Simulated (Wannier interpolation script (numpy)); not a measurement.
# Hg: spin Hall effect against filling

Hg (space group P6₃/mmc, No. 194); a = 3.462 Å and c = 5.488 Å. The sum runs over 80 × 80 × 48 k-points of a Wannier model, built from a PBE run with spin–orbit coupling in Quantum ESPRESSO on 5 × 5 × 3 points, with Fermi occupations at 300 K. In σ^z_xy the upper letter is the direction of the spin, the lower ones those of current and field. The unit, (ħ/e) S/cm, gives half the numbers of ħ/2e. Here x lies along a and z along c.

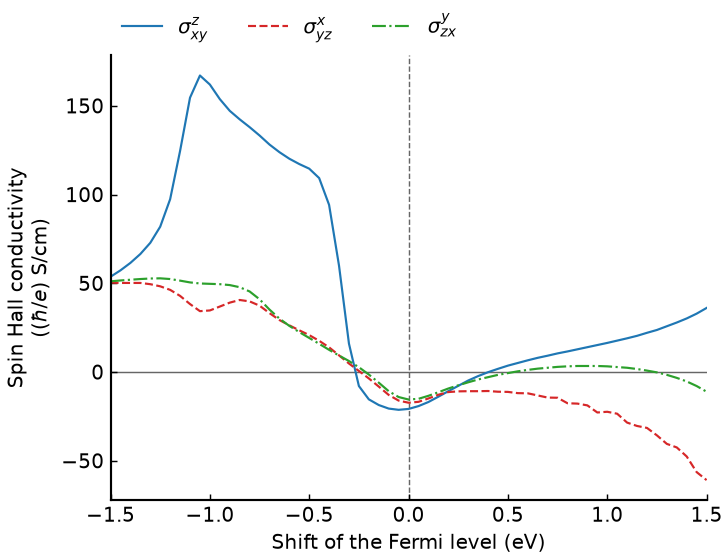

The component σ^z_xy of the neutral crystal, at zero shift, is −21 (ħ/e) S/cm. Within 0.1 eV to either side it lies between −21 and −17 (ħ/e) S/cm. σ^z_xy changes sign at about −0.25 and +0.40 eV. σ^z_xy lies farthest from zero at −1.05 eV, with 167 (ħ/e) S/cm. The unnamed code, with its own potentials, gives −17 (ħ/e) S/cm for the same cell (σ^z_xy), so the digits say more than the method can. Small kinks in the curve can come from the finite mesh. The other components shown are σ^x_yz = −17 and σ^y_zx = −16 (ħ/e) S/cm at the Fermi level. The shift moves the filling alone; the bands stay those of the pure crystal. The sum holds the intrinsic contribution only, without scattering. The run says nothing on whether this crystal structure is the stable one.

The underlying crystal structure is not the ambient form of Hg, or its cell was measured under non-ambient conditions.

Values given without a source come from calculations.

Wall times in the study that this comes from, which may hold more runs than are used here (PBE, spin-orbit, Hg, 2 atoms, cutoff 761.9 eV), on shared hosts:

| program | run | k-mesh | hardware | wall time |
| --- | --- | --- | --- | --- |
| Quantum ESPRESSO's pw.x | SCF | 7×7×4 | 2 MPI ranks of Arm Neoverse V2 | 42 s |
| Quantum ESPRESSO's pw.x | states at fixed density | 5×5×3 | 2 MPI ranks of Arm Neoverse V2 | 3.4 min |
| Wannier interpolation script | sums over meshes up to 80×80×48 | 5×5×3 | 2 threads of Arm Neoverse V2 | 53 s |

Each time is that of one step. Some steps read the files of earlier runs, which need not all be listed here.
